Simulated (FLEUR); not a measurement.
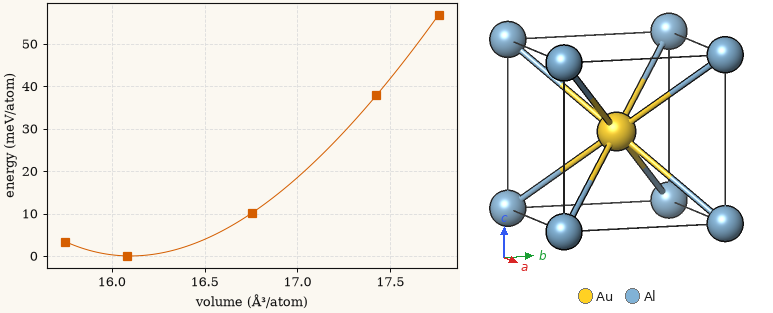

Figure. Energy against volume for AlAu, space group Pm-3m (No. 221). The conventional cell is drawn beside the plot.

A third-order Birch–Murnaghan fit gives V0 = 16.10 Å³/atom, B0 = 134 GPa and B′ = 6.1. The energy is 3.37 meV/atom at volume 15.75 Å³/atom and 56.82 meV/atom at 17.76 Å³/atom; the lowest computed point is at volume 16.08 Å³/atom (0.03 meV/atom), and no other minimum shows.

How it was computed, with FLEUR MaX-R8.1 (later development tree): all-electron LAPW DFT, no spin polarisation; energies at scaled volumes of the given cell, shape and fractions fixed, counted from the fit's minimum, third-order Birch-Murnaghan fit. Level: r2SCAN.

```tsv
setting	value
k mesh	8×8×8
occupations	Fermi–Dirac
smearing width	0.05 eV
potentials	all electron
program settings	basis FLAPW, kmax 4.41 1/bohr
```

Cell as given: a = 3.224 Å, b = 3.224 Å, c = 3.224 Å, α = 90.00°, β = 90.00°, γ = 90.00°; 2 atoms.

Caveats: spin-orbit coupling left out, heavy elements.
